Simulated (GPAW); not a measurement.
# Cost against accuracy in the optics of SnPd3

Settings are changed, step by step, from a base run on SnPd3.

Main program and level: GPAW 26.7.0; DFT, revPBE, plane-wave PAW (GPAW data sets), scalar-relativistic, RPA, optical limit.

## 1. The structure

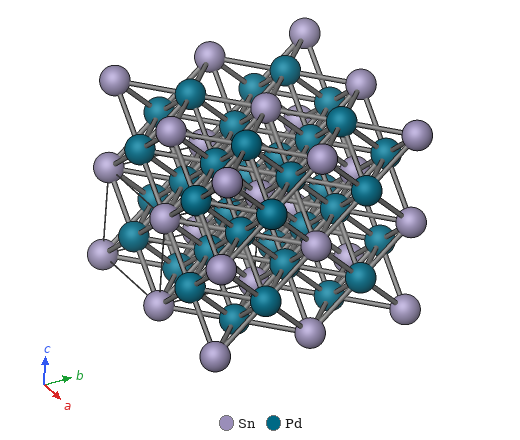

The starting structure, seen from a free direction (tin purple, palladium blue). 2×2×2 cells are drawn. Some periodic images of atoms are drawn too.

Structure file:

```cif
data_structure
_symmetry_space_group_name_H-M 'P4/mmm'
_symmetry_Int_Tables_number 123
_cell_length_a 4.0700
_cell_length_b 4.0700
_cell_length_c 3.7200
_cell_angle_alpha 90.000
_cell_angle_beta 90.000
_cell_angle_gamma 90.000
_cell_volume 61.62
loop_
_atom_site_label
_atom_site_type_symbol
_atom_site_symmetry_multiplicity
_atom_site_Wyckoff_symbol
_atom_site_fract_x
_atom_site_fract_y
_atom_site_fract_z
_atom_site_occupancy
Sn1 Sn 1 a 0.00000 0.00000 0.00000 1
Pd1 Pd 1 c 0.50000 0.50000 0.00000 1
Pd2 Pd 2 e 0.50000 0.00000 0.50000 1
```

## 2. Bands for the response

At the fixed density, many empty bands are solved on the mesh of the response, since the spectrum sums over them.

This step: DFT, revPBE, plane-wave PAW (GPAW data sets), scalar-relativistic, bands at fixed density (GPAW 26.7.0).

Input file nscf.py:

```python
from ase.dft.bandgap import bandgap
from gpaw import GPAW, FermiDirac

calc = GPAW('gs.gpw').fixed_density(kpts={'size': (8, 8, 10), 'gamma': True}, nbands=61, convergence={'bands': 55},
                                    occupations=FermiDirac(0.05), txt='nscf.txt')
print('gap (eV)', bandgap(calc, output=None)[0])
print('direct gap (eV)', bandgap(calc, direct=True, output=None)[0])
calc.write('full.gpw', mode='all')
```

Run with:

```sh
> OMP_NUM_THREADS=1 python nscf.py
```

Numbers of over 12 decimals in the logs are rounded to 6 here.

Output:

```text
Diagonalizing LCAO Hamiltonian
Converting LCAO to pw mode
convergence criteria:
- Maximum integral of absolute [eigenst]ate change: 4e-08 eV^2 / valence electron
maximum number of iterations: 150

SCF iterations
|iter     |      energy | eigst |  dens |
|iter:   1||             | +2.64 |       |
|iter:   2||             | +1.43 |       |
|iter:   3||             | +0.27 |       |
[...]
|iter:  28||             | -7.26 |       |
|iter:  29||             | -7.36 |       |
|iter:  30||             | -7.46c|       |
SCF steps: 30
  __  _  _
 | _ |_)|_||  |
 |__||  | ||/\| - 26.7.0

Versions:
  Python: 3.12.14
  ASE:    3.29.0
  Numpy:  2.5.5
  Scipy:  1.18.1
  Libxc:  7.0.0

Input parameters:
  mode=PW(ecut=450.000000),
  convergence={'bands': 55},
  gpts=array([20, 20, 20]),
  kpts=MonkhorstPack(size=(8, 8, 10), gamma=True),
  maxiter=150,
  nbands=61,
  occupations=Occupations(name='fermi-dirac', width=0.05, fixmagmom=False),
  parallel={},
  xc=XC(name='revPBE')

--- standard output ---
gap (eV) 0.0
direct gap (eV) 0.0
```

The job ended after 3.9 min (1 thread of Arm Neoverse V2, shared host; peak memory 0.3 GiB).

## 3. Dielectric function, RPA

Transitions between filled and empty bands, summed over the zone, give the optical response, so mesh, band count and broadening shape it.

The induced potential is part of this response.

This step: DFT, revPBE, plane-wave PAW (GPAW data sets), scalar-relativistic, RPA, optical limit (GPAW 26.7.0).

Input file df.py:

```python
from gpaw.response.df import DielectricFunction

df = DielectricFunction('full.gpw', frequencies={'type': 'nonlinear', 'domega0': 0.03, 'omega2': 8},
                        ecut=80,
                        eta=0.15,
                        nbands=55,
                        rate=0.03,
                        txt='df.txt')
for direction in ['x', 'z']:
    df.get_dielectric_function(xc='RPA', direction=direction, filename=f'df_{direction}.csv')
```

Run with:

```sh
> OMP_NUM_THREADS=1 python df.py
```

Output:

```text
Using integrator: PointIntegrator
NonLinearFrequencyDescriptor(from 0.000 to 77.986 eV, 517 points)
Nonperiodic BCs:  [False False False]
Using integrator: PointIntegrator
NonLinearFrequencyDescriptor(from 0.000 to 77.986 eV, 517 points)
Nonperiodic BCs:  [False False False]
Using integrator: PointIntegrator

Calculating chi0 body with:
    Ground state adapter containing:
    Number of spins: 1
    Number of kpoints: 640
    Number of irreducible kpoints: 90
    Number of completely occupied states: 29
    Number of partially occupied states: 33

[...]
Integral kind: spectral function wings

Calculating drude chi0 with:
    Number of frequency points:517
    Plasma frequency decay rate: 0.03 eV

    Ground state adapter containing:
    Number of spins: 1
    Number of kpoints: 640
    Number of irreducible kpoints: 90
    Number of completely occupied states: 29
    Number of partially occupied states: 33

Symmetries of q_c:
    Direct symmetries (Uq -> q): 16
    Indirect symmetries (TUq -> q): 0
In total 16 allowed symmetries.

90 groups of equivalent kpoints. 85.9375% reduction.

Integral kind: intraband
Plasma frequency:
[[1.75-0.j 0.  +0.j 0.  +0.j]
 [0.  +0.j 1.75-0.j 0.  +0.j]
 [0.  +0.j 0.  +0.j 1.75+0.j]]
```

Elapsed: 24 s, on 1 thread; peak memory 0.47 GiB.

The Im ε has structure finer than the step of the table below, so its rows give means over 2 eV, whole bins alone (the curve runs from 0.305 to 23.9 eV). Peaks (eV: height): E ∥ x 0.7: 49.3, 1.2: 47.6; E ∥ z 1.6: 55.2.

Sum at mesh points, not converged in k. Table of Im ε by photon energy; means over each step:

| photon energy (eV) | E ∥ x | E ∥ z |
| --- | --- | --- |
| 2 | 29.6 | 31.0 |
| 4 | 7.49 | 7.00 |
| 6 | 5.06 | 5.19 |
| 8 | 3.51 | 3.38 |
| 10 | 3.00 | 2.78 |
| 12 | 2.17 | 2.19 |
| 14 | 1.51 | 1.52 |
| 16 | 1.17 | 1.27 |
| 18 | 1.13 | 1.21 |
| 20 | 0.888 | 0.878 |
| 22 | 0.668 | 0.706 |

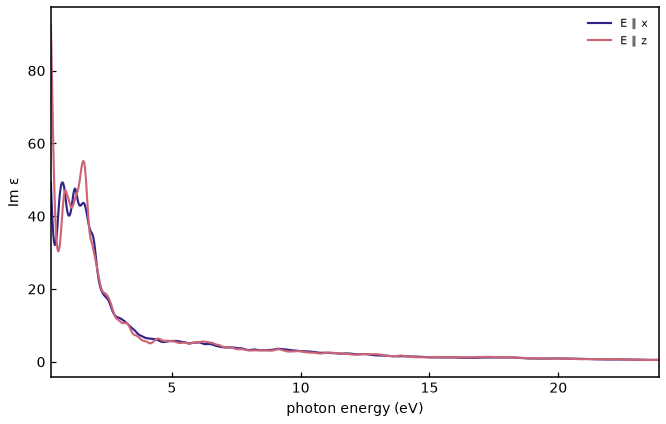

Im ε, plotted against photon energy.

## 4. ALDA kernel

The adiabatic LDA kernel adds short-range exchange and correlation to the response; in crystals it binds no excitons.

This step: DFT, revPBE, plane-wave PAW (GPAW data sets), scalar-relativistic, linear-response TDDFT with the ALDA kernel, optical limit (GPAW 26.7.0).

Changes to df.py since step 3:

```diff
@@ -8,3 +8,3 @@
                         txt='df.txt')
-for direction in ['x', 'z']:
-    df.get_dielectric_function(xc='RPA', direction=direction, filename=f'df_{direction}.csv')
+for direction in ['x']:
+    df.get_dielectric_function(xc='ALDA', direction=direction, filename=f'df_{direction}.csv')
```

Run with:

```sh
> OMP_NUM_THREADS=1 python df.py
```

Output:

```text
Using integrator: PointIntegrator
NonLinearFrequencyDescriptor(from 0.000 to 77.986 eV, 517 points)
Nonperiodic BCs:  [False False False]
Using integrator: PointIntegrator
NonLinearFrequencyDescriptor(from 0.000 to 77.986 eV, 517 points)
Nonperiodic BCs:  [False False False]
Using integrator: PointIntegrator

Calculating chi0 body with:
    Ground state adapter containing:
    Number of spins: 1
    Number of kpoints: 640
    Number of irreducible kpoints: 90
    Number of completely occupied states: 29
    Number of partially occupied states: 33

[...]
Integral kind: spectral function wings

Calculating drude chi0 with:
    Number of frequency points:517
    Plasma frequency decay rate: 0.03 eV

    Ground state adapter containing:
    Number of spins: 1
    Number of kpoints: 640
    Number of irreducible kpoints: 90
    Number of completely occupied states: 29
    Number of partially occupied states: 33

Symmetries of q_c:
    Direct symmetries (Uq -> q): 16
    Indirect symmetries (TUq -> q): 0
In total 16 allowed symmetries.

90 groups of equivalent kpoints. 85.9375% reduction.

Integral kind: intraband
Plasma frequency:
[[1.75-0.j 0.  +0.j 0.  +0.j]
 [0.  +0.j 1.75-0.j 0.  +0.j]
 [0.  +0.j 0.  +0.j 1.75+0.j]]
```

Wall time 28 s (1 thread); peak memory 1.1 GiB.

The Im ε has structure finer than the step of the table below, so its rows give means over 2 eV, whole bins alone (the curve runs from 0.305 to 23.9 eV). Peaks (eV: height): base run 0.7: 49.3, 1.2: 47.6; ALDA kernel 0.7: 49.4, 1.2: 47.8.

The runs together. The Im ε by photon energy; means over each step:

| photon energy (eV) | base run | ALDA kernel |
| --- | --- | --- |
| 2 | 29.6 | 29.7 |
| 4 | 7.49 | 7.48 |
| 6 | 5.06 | 5.05 |
| 8 | 3.51 | 3.51 |
| 10 | 3.00 | 3.00 |
| 12 | 2.17 | 2.18 |
| 14 | 1.51 | 1.52 |
| 16 | 1.17 | 1.19 |
| 18 | 1.13 | 1.16 |
| 20 | 0.888 | 0.906 |
| 22 | 0.668 | 0.668 |

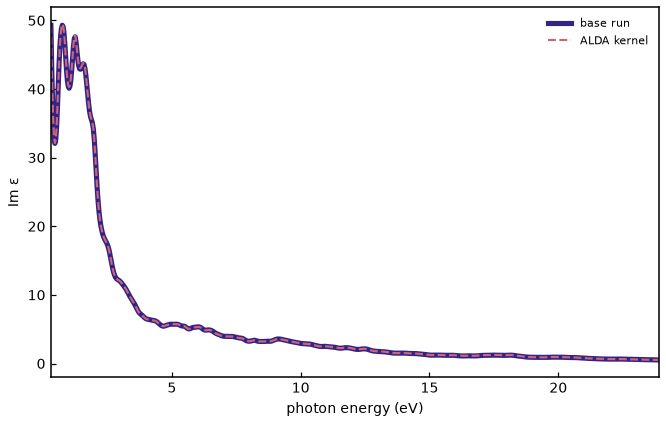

Im ε, plotted against photon energy.

## 5. Broadening, 0.02 eV

The broadening is typed; it stands in for lifetimes and for the finite mesh, and it sets peak heights.

This step: DFT, revPBE, plane-wave PAW (GPAW data sets), scalar-relativistic, RPA, optical limit (GPAW 26.7.0).

Input file df.py:

```python
from gpaw.response.df import DielectricFunction

df = DielectricFunction('full.gpw', frequencies={'type': 'nonlinear', 'domega0': 0.03, 'omega2': 8},
                        ecut=80,
                        eta=0.02,
                        nbands=55,
                        rate=0.03,
                        txt='df.txt')
for direction in ['x']:
    df.get_dielectric_function(xc='RPA', direction=direction, filename=f'df_{direction}.csv')
```

Run with:

```sh
> OMP_NUM_THREADS=1 python df.py
```

Output:

```text
Using integrator: PointIntegrator
NonLinearFrequencyDescriptor(from 0.000 to 77.986 eV, 517 points)
Nonperiodic BCs:  [False False False]
Using integrator: PointIntegrator
NonLinearFrequencyDescriptor(from 0.000 to 77.986 eV, 517 points)
Nonperiodic BCs:  [False False False]
Using integrator: PointIntegrator

Calculating chi0 body with:
    Ground state adapter containing:
    Number of spins: 1
    Number of kpoints: 640
    Number of irreducible kpoints: 90
    Number of completely occupied states: 29
    Number of partially occupied states: 33

[...]
Integral kind: spectral function wings

Calculating drude chi0 with:
    Number of frequency points:517
    Plasma frequency decay rate: 0.03 eV

    Ground state adapter containing:
    Number of spins: 1
    Number of kpoints: 640
    Number of irreducible kpoints: 90
    Number of completely occupied states: 29
    Number of partially occupied states: 33

Symmetries of q_c:
    Direct symmetries (Uq -> q): 16
    Indirect symmetries (TUq -> q): 0
In total 16 allowed symmetries.

90 groups of equivalent kpoints. 85.9375% reduction.

Integral kind: intraband
Plasma frequency:
[[1.75-0.j 0.  +0.j 0.  +0.j]
 [0.  +0.j 1.75-0.j 0.  +0.j]
 [0.  +0.j 0.  +0.j 1.75+0.j]]
```

It took 23 s on 1 thread; peak memory 0.47 GiB.

The Im ε has structure finer than the step of the table below, so its rows give means over 2 eV, whole bins alone (the curve runs from 0.305 to 23.9 eV). Peaks (eV: height): base run 0.7: 49.3, 1.2: 47.6; broadening, 0.02 eV 0.7: 90.1, 0.7: 79.3, 1.0: 41.2, 1.2: 90.5, 1.6: 58.9, 1.9: 57.3.

The runs together. The Im ε by photon energy; means over each step:

| photon energy (eV) | base run | broadening, 0.02 eV |
| --- | --- | --- |
| 2 | 29.6 | 31.6 |
| 4 | 7.49 | 7.20 |
| 6 | 5.06 | 5.07 |
| 8 | 3.51 | 3.45 |
| 10 | 3.00 | 3.05 |
| 12 | 2.17 | 2.17 |
| 14 | 1.51 | 1.49 |
| 16 | 1.17 | 1.14 |
| 18 | 1.13 | 1.14 |
| 20 | 0.888 | 0.888 |
| 22 | 0.668 | 0.659 |

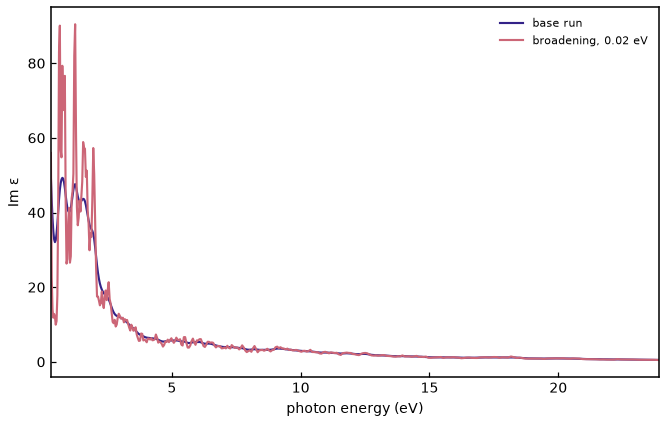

Im ε, plotted against photon energy.

## 6. What came out

The carriers' damping of 0.03 eV is typed, not computed; it shapes the response at the lowest energies. Spin-orbit coupling is left out although heavy atoms are present. The curves end at 24 eV, about where the summed bands run out. In this version of GPAW the matrix elements of the optical limit are incomplete, which can lower ε − 1 by up to a tenth where first-row anions or d states rule, and shift it by more in d metals. GPAW's carrier term has the form −ωp²/(ω + i·rate)², which damps like twice the rate and fails at low energy, so the curves leave the lowest energies out. In the base run the sum runs over mesh points 0.19 Å⁻¹ apart with no interpolation, so peaks are partly noise of the mesh, and the Drude plasma energy, a sum over the Fermi surface, isn't converged.

[Machine, clock and banner lines and Python warnings are left out of the logs.]

[Logs are printed without paths, hosts, clocks, repeated set-up lines and the standing remarks that a program may print on its own settings, such as how far it seeks lower states.]

[Hosts, paths, dates, database ids (printed as entryN), source tags and the programs' standing remarks are cut or masked in the printed files.]
